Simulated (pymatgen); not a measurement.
# NaCNS: X-ray and neutron lines compared

NaCNS (space group Pnma, No. 62), a = 13.276 Å, b = 4.035 Å and c = 5.601 Å. Both patterns were computed from this one structure by kinematic theory, for Co Kα radiation (1.7903 Å) and neutrons of 1.1545 Å (nuclear scattering alone). The axis Q = 4π sin θ/λ doesn’t depend on the wavelength, so lines of the same planes stand at the same place.

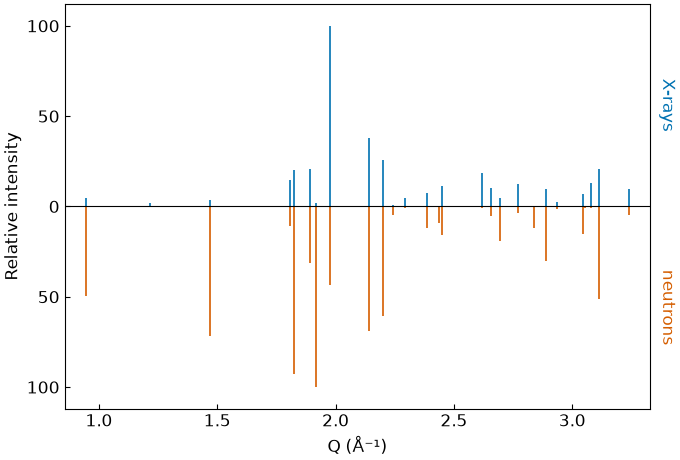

In the range that both cover, (111) (d = 3.179 Å) is the strongest line with X-rays and (011) (d = 3.274 Å) with neutrons. (011) goes from 2 % with X-rays to 100 % with neutrons. (111) goes from 100 % with X-rays to 44 % with neutrons. X-rays scatter from electrons, so S with 16 of them outweighs C with 6, and the atoms' scattering falls off towards high Q. Neutrons scatter from nuclei, without such a fall-off, and with scattering lengths that have nothing to do with the number of electrons: 2.8 fm for S, 3.6 fm for Na, 9.4 fm for N and 6.6 fm for C. The X-ray pattern was computed with B factors of 1.0 to 1.8 Å², the neutron pattern with B factors of 1.6 to 2.2 Å². Both patterns are scaled to their strongest line in the range shown; lines under about 0.5 % are missing.

What the underlying runs cost (pymatgen, NaCSN), all on 1 thread of Intel Xeon 6975P-C (Granite Rapids), shared host:

| run | wall time |
| --- | --- |
| X-ray powder pattern | 2.1 s |
| neutron powder pattern | 3.6 s |
